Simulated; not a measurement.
# Pt: vibrational heat capacity

Pt (space group Fm3̄m, No. 225), with a = 3.893 Å. The phonons behind the curve were computed with LDA from force constants that density-functional perturbation theory gave on 4 × 4 × 4 wavevectors (a plane-wave cutoff of 1034 eV and 16 × 16 × 16 k-points), at the computed lattice constants.

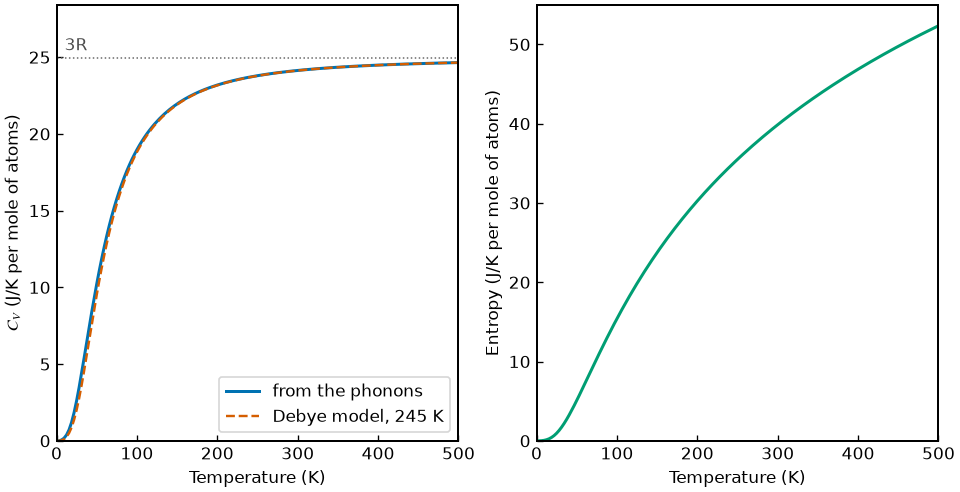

At 300 K the heat capacity is 24.1 J/K per mole of atoms, 97 % of the classical 3R = 24.9. Half of 3R is reached at 59 K and 90 % at 166 K. The highest phonon frequency is 203 cm⁻¹, which corresponds to 292 K: far below that temperature the stiffest modes are hardly excited. The dashed line is a Debye model with 245 K, taken from the second moment of the spectrum. It departs most near 38 K, where it is 0.9 J/K lower than the sum over the computed modes. The vibrational entropy at 300 K is 39.9 J/K per mole of atoms. The calculation is harmonic and at constant volume, so a measured heat capacity at constant pressure lies somewhat higher at high temperature.

The run (DFPT phonons, LDA, Pt, 1 atom, k-mesh 16×16×16, cutoff 1034 eV, q-mesh 4×4×4) took 2.4 min on 8 threads of Arm Neoverse N1, shared host.
